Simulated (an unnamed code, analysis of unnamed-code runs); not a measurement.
# V_H in monolayer CaHBr: energy, spin and levels, part 2 of 3

We look for the structure, spin, formation energy and gap states of neutral V_H in monolayer CaHBr. Model: a cell of 54 host atoms with 1 H taken out.

unnamed code; plane-wave PAW DFT, PBE, LDA and PBEsol; supercells relaxed in a periodic cell with vacuum, the primitive cell and the final single points with the Coulomb interaction cut along the normal.

So far. Step 4 (Band edges against the vacuum level): The band edges were searched for over the zone, on the density of this mesh. The valence top lies 6.85 eV and the conduction bottom 2.63 eV below the vacuum level: a gap of 4.22 eV.

## 5. Relaxing the neutral defect

Level of this step: plane-wave PAW DFT, PBE, fully periodic cell with vacuum; relaxation of a defect in a monolayer at fixed charge, a uniform background where charged (unnamed code).

Atoms start from random displacements, so no symmetry is imposed. The relaxation runs in a plain periodic cell, 19 Å high against 38 Å with the cut-off, with 14 Å between the perfect sheet and its image; that is cheaper, but a defect with a dipole feels the field of its images there. The electron count is odd, and the moment is held at 1 μB.

Contents of q0_M1.relax/input.yaml:

```yaml
crystal:
  lattice:
    - [11.48911027, 0.0, 0.0]
    - [0.0, 11.48911027, 0.0]
    - [0.0, 0.0, 19.0]
  atoms:
    - { symbol: Ca, position: [0.0, 0.0, 0.56826808] }
    - { symbol: Ca, position: [0.16666667, 0.16666667, 0.43173192] }
    - { symbol: H, position: [0.16666667, 0.0, 0.5] }
    - { symbol: H, position: [0.0, 0.16666667, 0.5] }
    - { symbol: Br, position: [0.16666667, 0.16666667, 0.64089359] }
    - { symbol: Br, position: [0.0, 0.0, 0.35910641] }
    - { symbol: Ca, position: [0.0, 0.33333333, 0.56826808] }
    - { symbol: Ca, position: [0.16666667, 0.5, 0.43173192] }
    - { symbol: H, position: [0.16666667, 0.33333333, 0.5] }
    - { symbol: H, position: [0.0, 0.5, 0.5] }
    - { symbol: Br, position: [0.16666667, 0.5, 0.64089359] }
    - { symbol: Br, position: [0.0, 0.33333333, 0.35910641] }
    - { symbol: Ca, position: [0.0, 0.66666667, 0.56826808] }
    - { symbol: Ca, position: [0.16666667, 0.83333333, 0.43173192] }
    - { symbol: H, position: [0.16666667, 0.66666667, 0.5] }
    - { symbol: H, position: [0.0, 0.83333333, 0.5] }
    - { symbol: Br, position: [0.16666667, 0.83333333, 0.64089359] }
    - { symbol: Br, position: [0.0, 0.66666667, 0.35910641] }
    - { symbol: Ca, position: [0.33333333, 0.0, 0.56826808] }
    - { symbol: Ca, position: [0.5, 0.16666667, 0.43173192] }
    - { symbol: H, position: [0.5, 0.0, 0.5] }
    - { symbol: H, position: [0.33333333, 0.16666667, 0.5] }
    - { symbol: Br, position: [0.5, 0.16666667, 0.64089359] }
    - { symbol: Br, position: [0.33333333, 0.0, 0.35910641] }
    - { symbol: Ca, position: [0.33333333, 0.33333333, 0.56826808] }
    - { symbol: Ca, position: [0.5, 0.5, 0.43173192] }
    - { symbol: H, position: [0.5, 0.33333333, 0.5] }
    - { symbol: H, position: [0.33333333, 0.5, 0.5] }
    - { symbol: Br, position: [0.5, 0.5, 0.64089359] }
    - { symbol: Br, position: [0.33333333, 0.33333333, 0.35910641] }
    - { symbol: Ca, position: [0.33333333, 0.66666667, 0.56826808] }
    - { symbol: Ca, position: [0.5, 0.83333333, 0.43173192] }
    - { symbol: H, position: [0.33333333, 0.83333333, 0.5] }
    - { symbol: Br, position: [0.5, 0.83333333, 0.64089359] }
    - { symbol: Br, position: [0.33333333, 0.66666667, 0.35910641] }
    - { symbol: Ca, position: [0.66666667, 0.0, 0.56826808] }
    - { symbol: Ca, position: [0.83333333, 0.16666667, 0.43173192] }
    - { symbol: H, position: [0.83333333, 0.0, 0.5] }
    - { symbol: H, position: [0.66666667, 0.16666667, 0.5] }
    - { symbol: Br, position: [0.83333333, 0.16666667, 0.64089359] }
    - { symbol: Br, position: [0.66666667, 0.0, 0.35910641] }
    - { symbol: Ca, position: [0.66666667, 0.33333333, 0.56826808] }
    - { symbol: Ca, position: [0.83333333, 0.5, 0.43173192] }
    - { symbol: H, position: [0.83333333, 0.33333333, 0.5] }
    - { symbol: H, position: [0.66666667, 0.5, 0.5] }
    - { symbol: Br, position: [0.83333333, 0.5, 0.64089359] }
    - { symbol: Br, position: [0.66666667, 0.33333333, 0.35910641] }
    - { symbol: Ca, position: [0.66666667, 0.66666667, 0.56826808] }
    - { symbol: Ca, position: [0.83333333, 0.83333333, 0.43173192] }
    - { symbol: H, position: [0.83333333, 0.66666667, 0.5] }
    - { symbol: H, position: [0.66666667, 0.83333333, 0.5] }
    - { symbol: Br, position: [0.83333333, 0.83333333, 0.64089359] }
    - { symbol: Br, position: [0.66666667, 0.66666667, 0.35910641] }
basis:
  ecutwfc: 420
  xc_grid: 2
hamiltonian:
  xc: pbe
kpoints:
  mp_grid: { grid: [1, 1, 1] }
magnetization:
  spin_polarized: true
  initial_magnetization: 1
  spin_locking: { lock_magnetization: hard }
scf:
  occupations: { method: fixed }
  max_iter: 100
output:
  forces: true
relax:
  f_tol: 0.03
  max_steps: 80
  random_displacement: { amplitude: 0.03, seed: 8666 }
```

Run with:

```
> dft run input.yaml --threads 4 --pin off --max-ram 10362MiB --backend cpu --events-out ev --progress --plain --runs-dir out
```

Numbers of over 12 decimals in the logs are rounded to 6 here.

The program printed:

```text
[...]
Crystal: 53 atoms, lattice volume = 2507.993 Å³
Basis set: ecut = 420 eV, 48983 PW (Γ), exchange–correlation on 160×160×256 points (8 copies of the dense FFT grid, shifted against one another)
Bands: 215, of which v1, the nominal top of the filled ones, is band 162 counted from 1 (161 counted from 0)
Symmetry: 1 space group operations
k-points: 1
[...]
Starting moments: Σ|m| = 1 μB on 53 of 53 sites
[...]
SCF iter   1: F=—  HF=-83150.671806 eV  |F-HF|=—  |Δ(HF+E_count)|=         —  Δρ=1.46e-2 (↑1.40e-2 ↓1.46e-2)  dr2=3.41e1  dr2_m=5.38e-2  M=1.000 μB ∫|m|=1.032 μB  β_m=0.30  ethr=3.10e-3  ⟨swp⟩=10.0  Hψ=1422  notcnv=0  defer=98
[...]
spin=Collinear: Resta preconditioning applied to the charge; magnetization (m = ρ↑ − ρ↓) channel mixes plain (no charge-response kernel on spin).
SCF iter   2: F=—  HF=-83143.979630 eV  |F-HF|=—  |Δ(HF+E_count)|=    6.69e0  Δρ=9.11e-3 (↑8.67e-3 ↓9.11e-3)  dr2=1.14e1  dr2_m=3.12e-2  M=1.000 μB ∫|m|=1.027 μB  β_m=0.51  ethr=3.10e-3  ⟨swp⟩=2.5  Hψ=612  notcnv=0  defer=96
[...]
SCF iter   7: F=-83141.155508 eV  HF=-83141.155504 eV  |F-HF|=4.57e-6  |Δ(HF+E_count)|=   4.76e-5  Δρ=7.88e-6 (↑7.88e-6 ↓7.88e-6)  dr2=4.68e-6  dr2_m=6.17e-8  M=1.000 μB ∫|m|=1.034 μB  ethr=6.97e-9  ⟨swp⟩=5.5  Hψ=1647  notcnv=0
SCF 1 converged in 7 iterations: F = -83141.155508 eV  dr2 = 4.68e-6
[...]
relax step   1: F+E_penalty+E_count = -83141.15550815 eV  Δ(F+E_penalty+E_count) = +0.000e0 eV  max|allowed force component| = 2.809e-1 eV/Å  Δτ_max = 0.0000 Å  (7 SCF iters, dr2 threshold 2.25e-5 eV, accepted)
[...]
relax step   2: F+E_penalty+E_count = -83140.97049383 eV  Δ(F+E_penalty+E_count) = +1.850e-1 eV  max|allowed force component| = 5.784e-1 eV/Å  Δτ_max = 0.1601 Å  (6 SCF iters, dr2 threshold 4.93e-6 eV, rejected (line search))
[...]
relax step   3: F+E_penalty+E_count = -83141.24501497 eV  Δ(F+E_penalty+E_count) = -8.951e-2 eV  max|allowed force component| = 1.115e-2 eV/Å  Δτ_max = 0.0523 Å  (7 SCF iters, accepted)
SCF converged after 7 iterations
Stability checked in part: among states of this total moment the steps that led to this state did not find it unstable. No probe was made; neither looks for a lower state of another moment (fixed_total_moment; see scf.lower_state_search)
Magnetization: 1.0000 μB (162.0000 up, 161.0000 down)
Absolute magnetization: 1.0374 μB (∫|ρ↑−ρ↓|, with the PAW one-centre terms)
[...]
Per-site moments (μB) at R_I (Å): [(0.000164903, 0.953082), (0.000166278, 0.953451), (1.2992311552331672e-5, 0.953252), [... 50 left out ...]
Free energy (F): -83141.245015 eV
[...]
Internal energy: -83141.245015 eV  (E = F + TS)
E sigma→0 (E₀):  -83141.245015 eV
Fermi energy:    0.583755 (↑ 0.583755, ↓ -2.254174) eV
[...]
--- Forces (eV/Å), atoms counted from 1 ---
  atom   1  Ca     0.00382954    -0.00131043     0.00478004
  atom   2  Ca     0.00148759     0.00073810     0.00270099
  [... 23 atoms left out ...]
  atom  26  Ca     0.00052291    -0.00270910     0.00389156
  [... 1 atom left out ...]
  atom  28  H     -0.00144518    -0.00155732     0.00181457
  [... 2 atoms left out ...]
  atom  31  Ca     0.00031657    -0.00107233    -0.00176012
  atom  32  Ca     0.00182084     0.00762405     0.00460491
  atom  33  H     -0.00395758     0.00018047    -0.00311760
  atom  34  Br    -0.00173292     0.01114667     0.00725268
  [... 10 atoms left out ...]
  atom  45  H     -0.00007853    -0.00092342     0.00484721
  [... 2 atoms left out ...]
  atom  48  Ca     0.00449873    -0.00302742    -0.00587981
  [... 2 atoms left out ...]
  atom  51  H      0.00078591    -0.00021782     0.00006834
  [... 1 atom left out ...]
  atom  53  Br     0.00332378     0.00264984    -0.00256206
  max |Σ_I F_I| component: 1.54e-5 eV/Å
--- Relaxed structure (3 steps of the walk, 2 accepted, 0 SCFs on fresh bases) ---
  F+E_penalty+E_count = -83141.24501497 eV   max|allowed force component| = 1.115e-2 eV/Å
  atoms:
    - { symbol: Ca, position: [-0.000388, 0.000220, 0.568067] }
    - { symbol: Ca, position: [0.166147, 0.166752, 0.431728] }
    [... 23 atoms left out ...]
    - { symbol: Ca, position: [0.499659, 0.498077, 0.429991] }
    [... 1 atom left out ...]
    - { symbol: H, position: [0.334167, 0.501301, 0.499925] }
    [... 2 atoms left out ...]
    - { symbol: Ca, position: [0.330911, 0.666680, 0.569934] }
    - { symbol: Ca, position: [0.499612, 0.835357, 0.429968] }
    - { symbol: H, position: [0.334281, 0.832232, 0.500032] }
    - { symbol: Br, position: [0.499793, 0.832560, 0.640258] }
    [... 10 atoms left out ...]
    - { symbol: H, position: [0.665158, 0.501292, 0.499850] }
    [... 2 atoms left out ...]
    - { symbol: Ca, position: [0.668424, 0.666784, 0.569930] }
    [... 2 atoms left out ...]
    - { symbol: H, position: [0.665153, 0.832185, 0.499900] }
    [... 1 atom left out ...]
    - { symbol: Br, position: [0.665916, 0.666611, 0.359459] }
```

Wall time 53 s (4 threads of Arm Neoverse V1, shared host); peak memory 2.8 GiB; 3.5 min of CPU time.

In the next tables energies count from the displaced start, and moves from the positions in the input.

Relaxation path:

| step | energy less that of the first step (eV) | largest force component (eV/Å) |
| --- | --- | --- |
| 1 | 0.0000 | 0.2809 |
| 2 | 0.1850 | 0.5784 |
| 3 | -0.0895 | 0.0111 |

Relaxation step 2 was tried and not accepted.

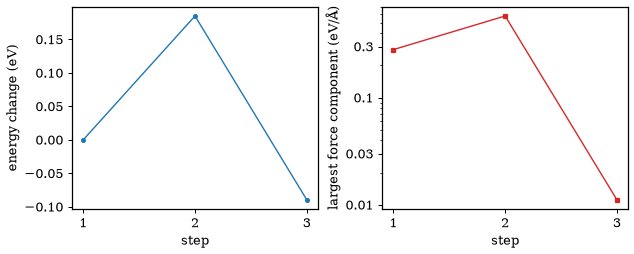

Energy and largest force along the relaxation.

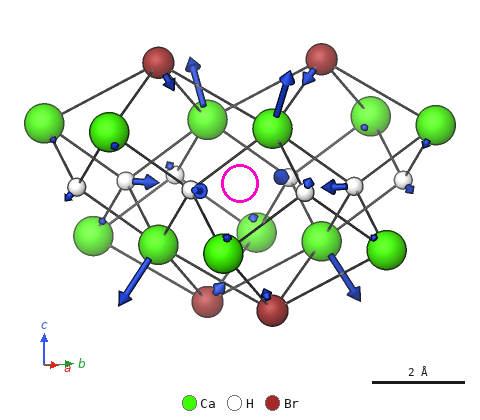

Displacements in the relaxation from the typed sites near the centre, exaggerated, the mean shift taken out; the longest in the cell stands for 0.04 Å. A ring marks the centre wherever it is empty.

The atoms that moved most (Å, from the sites as typed, ahead of the random displacement, the mean shift of all atoms taken out):

| atom | dx | dy | dz | length |
| --- | --- | --- | --- | --- |
| Ca31 | -0.024 | -0.001 | 0.033 | 0.040 |
| Ca48 | 0.024 | 0.001 | 0.032 | 0.040 |
| Ca32 | -0.001 | 0.023 | -0.033 | 0.040 |
| Ca26 | 0.000 | -0.023 | -0.032 | 0.039 |
| H33 | 0.015 | -0.013 | 0.001 | 0.020 |
| H45 | -0.013 | 0.014 | -0.002 | 0.020 |
| H28 | 0.013 | 0.014 | -0.001 | 0.020 |
| H51 | -0.014 | -0.014 | -0.001 | 0.019 |

The atoms nearest to the centre after the run:

| atom | distance (Å) |
| --- | --- |
| Ca48 | 2.347 |
| Ca26 | 2.350 |
| Ca32 | 2.351 |
| Ca31 | 2.354 |
| H45 | 2.685 |
| H51 | 2.686 |
| H28 | 2.691 |
| H33 | 2.691 |

With the common shift of the atoms taken out, the largest displacement is 0.04 Å, and the sheet with its defect is 0.00 Å thicker than the perfect one.

## 6. Energies and states on the vacuum scale

Single points with the cut-off give energies without the images along the normal, and levels against the vacuum; the images in the plane remain.

The cell differs from the one that the last finished run ended in (c 19.000 → 38.000 Å).

Contents of q0_M1.point.pbe/input.yaml:

```yaml
crystal:
  lattice:
    - [11.48911027, 0.0, 0.0]
    - [0.0, 11.48911027, 0.0]
    - [0.0, 0.0, 38.0]
  atoms:
    - { symbol: Ca, position: [-0.00038774, 0.00022012, 0.53403364] }
    - { symbol: Ca, position: [0.16614735, 0.16675166, 0.46586407] }
[... 23 atom lines left out ...]
    - { symbol: Ca, position: [0.49965858, 0.49807738, 0.46499531] }
[... 4 atom lines left out ...]
    - { symbol: Ca, position: [0.33091067, 0.66667958, 0.53496707] }
    - { symbol: Ca, position: [0.49961222, 0.83535701, 0.46498417] }
[... 12 atom lines left out ...]
    - { symbol: H, position: [0.66515826, 0.50129218, 0.49992495] }
[... 2 atom lines left out ...]
    - { symbol: Ca, position: [0.66842375, 0.66678371, 0.5349648] }
[... 2 atom lines left out ...]
    - { symbol: H, position: [0.66515265, 0.83218458, 0.49995] }
[... 1 atom line left out ...]
    - { symbol: Br, position: [0.66591612, 0.66661108, 0.42972968] }
  periodic: [true, true, false]
basis:
  ecutwfc: 420
  xc_grid: 2
hamiltonian:
  xc: pbe
kpoints:
  mp_grid: { grid: [1, 1, 1] }
magnetization:
  spin_polarized: true
  initial_magnetization: 1
  spin_locking: { lock_magnetization: hard }
scf:
  occupations: { method: fixed }
  max_iter: 100
output:
  forces: true
  eigenvalues: true
  eigenstates: { localisation: true }
  populations: true
checkpoint:
  write: "../q0_M1.point.pbe.run"
  compress: false
  write_wavefunctions: false
  write_every: 100000
```

The program printed:

```text
[...]
Crystal: 53 atoms, lattice volume = 5015.987 Å³
Basis set: ecut = 420 eV, 97983 PW (Γ), exchange–correlation on 160×160×512 points (8 copies of the dense FFT grid, shifted against one another)
Bands: 215, of which v1, the nominal top of the filled ones, is band 162 counted from 1 (161 counted from 0)
Symmetry: 1 space group operations
[...]
k-points: 1
[...]
Starting moments: Σ|m| = 1 μB on 53 of 53 sites
[...]
SCF iter   1: F=—  HF=-83150.750315 eV  |F-HF|=—  |Δ(HF+E_count)|=         —  Δρ=1.03e-2 (↑9.95e-3 ↓1.03e-2)  dr2=3.39e1  dr2_m=5.14e-2  M=1.000 μB ∫|m|=1.031 μB  β_m=0.30  ethr=3.10e-3  ⟨swp⟩=9.0  Hψ=2262  notcnv=0  defer=104
[...]
SCF iter  11: F=-83141.245015 eV  HF=-83141.245015 eV  |F-HF|=2.65e-9  |Δ(HF+E_count)|=   2.68e-8  Δρ=1.38e-7 (↑1.33e-7 ↓1.38e-7)  dr2=2.90e-9  dr2_m=2.57e-10  M=1.000 μB ∫|m|=1.036 μB  ethr=1.10e-11  ⟨swp⟩=3.0  Hψ=897  notcnv=0
SCF 1 converged in 11 iterations: F = -83141.245015 eV  dr2 = 2.90e-9
[...]
SCF converged after 11 iterations
[...]
Magnetization: 1.0000 μB (162.0000 up, 161.0000 down)
Absolute magnetization: 1.0374 μB (∫|ρ↑−ρ↓|, with the PAW one-centre terms)
[...]
Per-site moments (μB) at R_I (Å): [(0.000164781, 0.953082), (0.000166121, 0.953451), (1.3493452453277226e-5, 0.953252), [... 50 left out ...]
Free energy (F): -83141.245015 eV
[...]
Internal energy: -83141.245015 eV  (E = F + TS)
E sigma→0 (E₀):  -83141.245015 eV
Fermi energy:    -4.033312 (↑ -4.033312, ↓ -6.871195) eV
[...]
--- Forces (eV/Å), atoms counted from 1 ---
  atom   1  Ca     0.00382182    -0.00130607     0.00486085
  atom   2  Ca     0.00148997     0.00073920     0.00277482
  [... 23 atoms left out ...]
  atom  26  Ca     0.00052552    -0.00270742     0.00395659
  [... 1 atom left out ...]
  atom  28  H     -0.00144036    -0.00154035     0.00178385
  atom  29  Br    -0.00450194    -0.00595910     0.00727399
  [... 1 atom left out ...]
  atom  31  Ca     0.00032570    -0.00107129    -0.00169989
  atom  32  Ca     0.00181935     0.00761695     0.00467420
  atom  33  H     -0.00394361     0.00015868    -0.00315093
  atom  34  Br    -0.00175850     0.01113652     0.00719004
  [... 10 atoms left out ...]
  atom  45  H     -0.00009139    -0.00090828     0.00480008
  [... 2 atoms left out ...]
  atom  48  Ca     0.00448908    -0.00303220    -0.00583130
  [... 2 atoms left out ...]
  atom  51  H      0.00076560    -0.00022932     0.00001786
  [... 2 atoms left out ...]
  max |Σ_I F_I| component: 1.13e-6 eV/Å
--- Band table (eV) ---
[...]
° read free of the cell's end (the report's vacuum.weakly_bound_levels)
--- Löwdin populations: 53 sites ---
  site symbol       q [e]    m [muB]
     0     Ca      8.4173     0.0004
     1     Ca      8.4172     0.0004
  [... 23 atoms left out ...]
    25     Ca      8.4783     0.0854
  [... 1 atom left out ...]
    27      H      1.6784     0.0042
    28     Br      7.6481     0.0120
  [... 1 atom left out ...]
    30     Ca      8.4780     0.0849
    31     Ca      8.4783     0.0853
    32      H      1.6784     0.0042
    33     Br      7.6482     0.0120
  [... 10 atoms left out ...]
    44      H      1.6784     0.0042
  [... 2 atoms left out ...]
    47     Ca      8.4781     0.0850
  [... 2 atoms left out ...]
    50      H      1.6785     0.0042
  [... 2 atoms left out ...]
  spilling = 0.015529 (of n_electrons = 323.000000)
```

Wall time 1.9 min (4 threads); peak memory 6 GiB.

With the cut-off the largest force on the relaxed structure is 0.013 eV/Å, so the structure stays at rest.

States next to the filling edge at the first k-point, on the run's own zero (eigenstates.tsv). The participation number counts the atoms that a state is spread over, of 53; bands count from 0.

| spin | band | energy (eV) | occupation | participation | largest share on | share |
| --- | --- | --- | --- | --- | --- | --- |
| down | 155 | -7.187 | 1.00 | 15.9 | H44 | 0.15 |
| down | 156 | -7.170 | 1.00 | 17.2 | Br23 | 0.13 |
| down | 157 | -7.160 | 1.00 | 15.8 | H4 | 0.13 |
| down | 158 | -7.160 | 1.00 | 15.5 | H51 | 0.16 |
| down | 159 | -7.159 | 1.00 | 16.4 | H45 | 0.15 |
| down | 160 | -6.871 | 1.00 | 27.3 | H9 | 0.05 |
| down | 161 | -2.825 | 0.00 | 9.6 | Ca26 | 0.15 |
| down | 162 | -2.603 | 0.00 | 40.0 | Ca2 | 0.04 |
| down | 163 | -2.147 | 0.00 | 34.6 | Ca8 | 0.06 |
| down | 164 | -2.147 | 0.00 | 34.6 | Ca14 | 0.06 |
| down | 165 | -2.145 | 0.00 | 32.4 | Ca20 | 0.08 |
| up | 156 | -7.171 | 1.00 | 17.2 | Br23 | 0.13 |
| up | 157 | -7.166 | 1.00 | 20.0 | H51 | 0.09 |
| up | 158 | -7.166 | 1.00 | 16.5 | H33 | 0.12 |
| up | 159 | -7.165 | 1.00 | 16.8 | H45 | 0.12 |
| up | 160 | -6.879 | 1.00 | 27.2 | H9 | 0.05 |
| up | 161 | -4.033 | 1.00 | 8.4 | Ca26 | 0.16 |
| up | 162 | -2.628 | 0.00 | 39.7 | Ca31 | 0.04 |
| up | 163 | -2.163 | 0.00 | 35.7 | Ca36 | 0.06 |
| up | 164 | -2.162 | 0.00 | 35.7 | Ca43 | 0.05 |
| up | 165 | -2.160 | 0.00 | 34.3 | Ca13 | 0.07 |
| up | 166 | -2.145 | 0.00 | 36.4 | Ca1 | 0.06 |

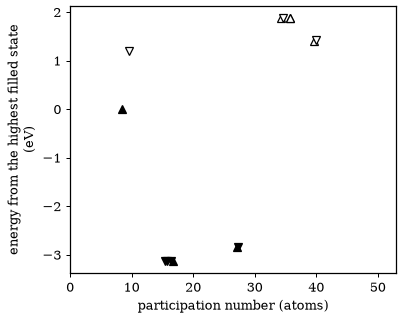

States next to the filling edge at the first k-point: energy against spread. Filled marks are occupied, open marks empty; triangles up and down are the spins.

Under PBE at the zone centre alone, the highest filled state is spin up, spread over 8 of 53 atoms, and the lowest empty one, 1.21 eV above it, is spin down, spread over 10 of 53 atoms.

Löwdin populations of the atoms near the centre, and their excess over far atoms of the same element, which can also hold differences between inequivalent host sites (the log counts sites from 0):

| atom | distance from the centre (Å) | electrons | excess |
| --- | --- | --- | --- |
| Ca48 | 2.35 | 8.478 | 0.060 |
| Ca26 | 2.35 | 8.478 | 0.060 |
| Ca32 | 2.35 | 8.478 | 0.060 |
| Ca31 | 2.35 | 8.478 | 0.060 |
| H45 | 2.69 | 1.678 | -0.002 |
| H51 | 2.69 | 1.678 | -0.002 |
| H28 | 2.69 | 1.678 | -0.002 |
| H33 | 2.69 | 1.678 | -0.002 |

The largest moments in the atoms' spheres: Ca32 0.04, Ca26 0.04, Ca48 0.04, Ca31 0.04, Br35 0.01, Br34 0.01 μB.

Formation energy from total energies, with H (H2 molecule) as references:

| total moment (μB) | formation energy (eV) |
| --- | --- |
| 1 | 1.36 |

Levels in the gap that spread over about a quarter of the atoms at most (wider ones, and those within about 0.1 eV of an edge, are left out):

| spin | occupation | above the perfect sheet's valence top (eV) | atoms it spreads over |
| --- | --- | --- | --- |
| down | 0.00 | 4.03 | 9.6 |
| up | 1.00 | 2.82 | 8.4 |

(Part 2 of 3 ends here.)

[Logs are printed without paths, hosts, clocks, repeated set-up lines and the standing remarks that a program may print on its own settings, such as how far it seeks lower states.]

[Hosts, paths, dates, database ids (printed as entryN), source tags and the programs' standing remarks are cut or masked in the printed files.]

[Maps of the electrostatic potential energy from the unnamed code leave out the sawtooth potential of an applied field or a dipole correction, so their vacuum need not be flat.]
